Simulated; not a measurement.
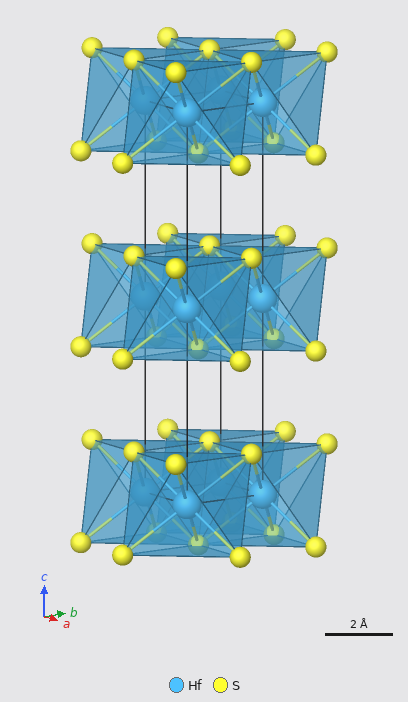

*The input geometry (polyhedral view of the cell of the calculation, seen slightly off an axis; polyhedra are completed across the faces of the cell).*

Single-point calculation, with input and output: HfS₂

- system: HfS₂ (P-3m1, 6 atoms in the cell)
- method: DFT PBEsol, scalar-relativistic, plane waves, PAW, no spin polarisation

The structure derives from a Materials Project entry. It belongs to a series of runs on one base structure; here: the relaxed cell repeated 2 times.

## Input
```yaml
crystal:
  lattice:
    - [3.5922573129, 0.0, 0.0]
    - [-1.7961286565, 3.1109860899, 0.0]
    - [0.0, 0.0, 11.8926490079]
  atoms:
    - { symbol: Hf, position: [0.0, 0.0, 0.0] }
    - { symbol: Hf, position: [0.0, 0.0, 0.5] }
    - { symbol: S, position: [0.6666666667, 0.3333333333, 0.3781009694] }
    - { symbol: S, position: [0.6666666667, 0.3333333333, 0.8781009694] }
    - { symbol: S, position: [0.3333333333, 0.6666666667, 0.1218990306] }
    - { symbol: S, position: [0.3333333333, 0.6666666667, 0.6218990306] }
basis:
  ecutwfc: 420
kpoints:
  mp_grid: { grid: [12, 12, 2] }
hamiltonian:
  xc: pbesol
scf:
  occupations: { method: gaussian, width: 0.05 }
output:
  forces: true
  stress: true
  eigenvalues: true
```

Machine: 1 thread of AMD EPYC (Zen 5), 32 GiB of memory available, shared host.

Launch command:
```bash
dft run input.yaml --threads 1 --pin off --max-ram 2560MiB --backend cpu --events-out ev --progress --plain --runs-dir out
```

## The program's output
```
Engine: dft, x86_64-unknown-linux-gnu
Pseudopotentials: kind: paw
Pseudopotential: Hf, paw, valence charge 26, recommended cutoff 420 eV (normal), Hf.paw
Pseudopotential: S, paw, valence charge 6, recommended cutoff 420 eV (normal), S.paw
Functional definition: PBEsol
  exchange = pbesol_x
  correlation = pbesol_c
Crystal: 6 atoms, lattice volume = 132.906 Å³
Basis set: ecut = 420 eV, 2559 PW (Γ), exchange–correlation on 50×50×160 points (8 copies of the dense FFT grid, shifted against one another)
Bands: 46, of which v1, the nominal top of the filled ones, is band 38 counted from 1 (37 counted from 0)
Symmetry: 24 space group operations
Space group: P-3m1 (ITA 164), of the structure as read, at distance tolerance 5.1e-5 Å
k-points: 38 of 288
Non-local potential: Hf, projectors of the file, l = 0: 3, l = 1: 2, l = 2: 2, l = 3: 3
Non-local potential: S, projectors of the file, l = 0: 2, l = 1: 2, l = 2: 2
PAW form: soft (Blöchl's): semilocal exchange-correlation on the pseudo side does not see the compensation charge
PAW frozen core: Hf, regenerated for the run's functional, and the local potential with it (the file was generated under x = pbe(κ = 0.804, μ = 0.2195149727645171), c = pbe(β = 0.06672455060314922))
PAW frozen core: S, regenerated for the run's functional, and the local potential with it (the file was generated under x = pbe(κ = 0.804, μ = 0.2195149727645171), c = pbe(β = 0.06672455060314922))
PAW one-centre angular grid: Hf, 590 points (default); XC on 64 Gauss nodes
PAW one-centre angular grid: S, 110 points (default); XC on 64 Gauss nodes
Initial density: superposition of atomic densities (neutral atoms: chi_scale 0, normalization atom), corrected by the library's trained network
Initial wavefunctions: pseudopotential atomic-orbital guess
Functional: x = pbesol(κ = 0.804, μ = 0.12345679012345678), c = pbesol(β = 0.046)
SCF iter   1: F=—  HF=-34745.165193 eV  |F-HF|=—  |Δ(HF+E_count)|=         —  Δρ=5.48e-3  dr2=7.96e-2  ethr=1.77e-3  ⟨swp⟩=6.0  Hψ=6343  notcnv=0  defer=4
preconditioner: auto → Resta (q_TF=auto, 2.486 Å⁻¹)  ε∞=5.6  [insulator: Δε(μ)=0.833 eV  Ē_g=11.668 eV  σ=0.050 eV  W_gap=1.00  n_scr=38 (ndim 8)  ℏωp=24.9 eV  f_vac=0.076  D(μ)=0.00/eV (n_scr^D=0)  ε∞_Penn≈5.6]
SCF iter   2: F=—  HF=-34745.148999 eV  |F-HF|=—  |Δ(HF+E_count)|=   1.62e-2  Δρ=1.72e-3  dr2=4.49e-3  ethr=1.05e-4  ⟨swp⟩=2.1  Hψ=2541  notcnv=0  defer=78
SCF iter   3: F=—  HF=-34745.148761 eV  |F-HF|=—  |Δ(HF+E_count)|=   2.39e-4  Δρ=7.02e-4  dr2=6.63e-4  ethr=5.90e-6  ⟨swp⟩=2.0  Hψ=2733  notcnv=0  defer=2
automatic band count: iteration 3 solves 44 bands in place of 46: the levels show a gap, and the empty bands left out lie too high to hold charge; the band table lists the bands solved (type scf.n_extra_bands for more)
SCF iter   4: F=—  HF=-34745.148839 eV  |F-HF|=—  |Δ(HF+E_count)|=   7.87e-5  Δρ=3.56e-4  dr2=2.42e-4  ethr=8.72e-7  ⟨swp⟩=2.0  Hψ=2938  notcnv=0  defer=2
SCF iter   5: F=—  HF=-34745.148895 eV  |F-HF|=—  |Δ(HF+E_count)|=   5.53e-5  Δρ=9.68e-5  dr2=1.14e-5  ethr=3.19e-7  ⟨swp⟩=2.0  Hψ=2794  notcnv=0  defer=2
SCF iter   6: F=—  HF=-34745.148923 eV  |F-HF|=—  |Δ(HF+E_count)|=   2.83e-5  Δρ=2.89e-5  dr2=1.80e-6  ethr=1.50e-8  ⟨swp⟩=2.0  Hψ=3108  notcnv=0  defer=2
SCF iter   7: F=—  HF=-34745.148924 eV  |F-HF|=—  |Δ(HF+E_count)|=   1.66e-6  Δρ=7.77e-6  dr2=1.00e-7  ethr=1.32e-10  ⟨swp⟩=3.6  Hψ=7619  notcnv=0
SCF iter   8: F=-34745.148925 eV  HF=-34745.148925 eV  |F-HF|=1.38e-8  |Δ(HF+E_count)|=   1.04e-7  Δρ=2.92e-6  dr2=1.70e-8  ethr=1.32e-10  ⟨swp⟩=4.1  Hψ=5865  notcnv=0
SCF 1 converged in 8 iterations: F = -34745.148925 eV  dr2 = 1.70e-8
  greatest PAW one-centre occupation: 0.998 electrons in one spin orbital (limit 2), on the Hf atom at site 1 (counted from 0), in its partial waves of l = 3
SCF converged after 8 iterations
Free energy (F): -34745.148925 eV
Harris-Foulkes:  -34745.148925 eV  (|F-HF|=1.38e-8)
Internal energy: -34745.148925 eV  (E = F + TS)
E sigma→0 (E₀):  -34745.148925 eV
Fermi energy:    9.500816 eV
--- Per-component energies (eV) ---
  E_band       = -413.913196
  E_kinetic    = 1270.010402
  E_local      = -16557.223924  (includes V_loc(G=0)·N_el)
  E_nonlocal   = -2361.554533
  E_hartree    = 7646.365575
  E_xc         = -979.507508
  E_vxc        = -880.862903  (∫ρ·V_xc dr)
  E_paw        = -15949.869810  (= ΣΔE_a)
  E_vpaw       = 2822.979250  (= ΣTr[D̂ρ^β])
  E_aug_tail   = 0.000004  (compensation charges beyond the density's cutoff)
  E_ewald      = -7816.119112
  E_core_change = 2.749980  (= ΣΔE_core)
  E_smearing   = -0.000000  (= −TS)
  E_closure    = -0.000000  (closes the sum)
  Σ components = -34745.148925   (vs F -34745.148925, Δ=0.00e0)
--- Forces (eV/Å), atoms counted from 1 ---
  atom   1  Hf    -0.00000000     0.00000000    -0.00000000
  atom   2  Hf    -0.00000000    -0.00000000    -0.00000000
  atom   3  S     -0.00000000     0.00000000     0.00174855
  atom   4  S     -0.00000000     0.00000000     0.00174855
  atom   5  S      0.00000000    -0.00000000    -0.00174855
  atom   6  S      0.00000000    -0.00000000    -0.00174855
  max |Σ_I F_I| component: 7.40e-17 eV/Å
--- Stress (GPa, compression-positive) ---
        0.004324      -0.000000       0.000000
       -0.000000       0.004324       0.000000
        0.000000      -0.000000      -0.013017
  P = ⅓ Tr σ = -0.0015 GPa (-0.015 kbar)
--- Band table (eV; the first three rows and the last of 38) ---
  k-point 0: bands = ["-52.8362", "-52.8362", "-21.5439", "-21.5437", "-21.4237", "-21.4237", "-21.4237", "-21.4237", "-4.1462", "-3.9261", "-3.1224", "-3.0078", "-2.8010", "-2.8009", "-2.7815", "-2.7815", "-2.7815", "-2.7815", "-2.7705", "-2.7705", "-2.7704", "-2.7704", "-2.7597", "-2.7597", "-2.4325", "-2.1658", "4.1510", "5.2516", "6.2617", "6.2617", "6.2970", "6.2970", "7.1604", "8.9138", "8.9138", "8.9997", "9.0359", "9.0359", "10.9380", "10.9380", "10.9775", "10.9775", "11.5316", "11.8820"]
  k-point 1: bands = ["-52.8362", "-52.8362", "-21.5438", "-21.5438", "-21.4237", "-21.4237", "-21.4237", "-21.4237", "-4.0491", "-4.0491", "-3.0499", "-3.0499", "-2.8009", "-2.8009", "-2.7815", "-2.7815", "-2.7815", "-2.7815", "-2.7705", "-2.7705", "-2.7705", "-2.7705", "-2.7597", "-2.7597", "-2.3038", "-2.3038", "4.5966", "4.5966", "6.2791", "6.2791", "6.2791", "6.2791", "8.1150", "8.1150", "8.9742", "8.9742", "8.9742", "8.9742", "10.9579", "10.9579", "10.9579", "10.9579", "11.7738", "11.7738"]
  k-point 2: bands = ["-52.8357", "-52.8357", "-21.5410", "-21.5408", "-21.4389", "-21.4389", "-21.4271", "-21.4271", "-4.0633", "-3.8450", "-3.1124", "-3.0016", "-2.8001", "-2.8001", "-2.7805", "-2.7805", "-2.7785", "-2.7776", "-2.7714", "-2.7713", "-2.7707", "-2.7706", "-2.7615", "-2.7615", "-2.4381", "-2.1834", "4.2564", "5.3296", "5.9501", "6.1439", "6.3073", "6.3398", "7.5239", "8.3898", "8.4710", "8.7038", "8.8097", "9.0341", "10.9647", "11.0072", "11.2127", "11.2435", "11.6644", "12.1237"]
  k-point 37: bands = ["-52.8275", "-52.8275", "-21.5770", "-21.5770", "-21.5770", "-21.5770", "-21.4938", "-21.4938", "-2.9120", "-2.9120", "-2.9120", "-2.9120", "-2.7891", "-2.7891", "-2.7870", "-2.7870", "-2.7793", "-2.7793", "-2.7793", "-2.7793", "-2.7644", "-2.7644", "-2.3405", "-2.3405", "-2.3405", "-2.3405", "5.0721", "5.0721", "5.3185", "5.3185", "5.3185", "5.3185", "7.0070", "7.0070", "7.0070", "7.0070", "7.0785", "7.0785", "11.7368", "11.7368", "12.5327", "12.5327", "12.5327", "12.5327"]
```

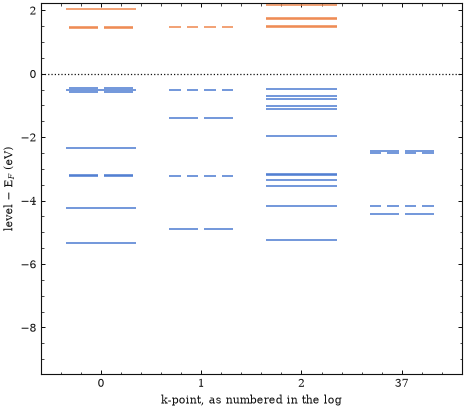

*Kohn–Sham levels near the Fermi level (dotted) at the few k-points that the log prints; levels within 0.02 eV of each other stand side by side.*

Among these points the highest filled and lowest empty levels are 1.90 eV apart; the gap on the full mesh, 0.93 eV, has an edge at a point that isn't printed.

## Key numbers

```tsv
quantity	value
outcome	converged
space group (tolerance 0.01 Å)	P-3m1 (164)
electrons treated	76
free energy	−34745.1489 eV
Fermi energy	9.501 eV
gap on the k-point mesh	0.93 eV
pressure	0.00 GPa
largest force (length of the vector)	0.002 eV/Å
wall time	3.7 s
peak memory	0.54 GiB
```

## Remarks

Spin–orbit coupling is left out, which matters for Hf.
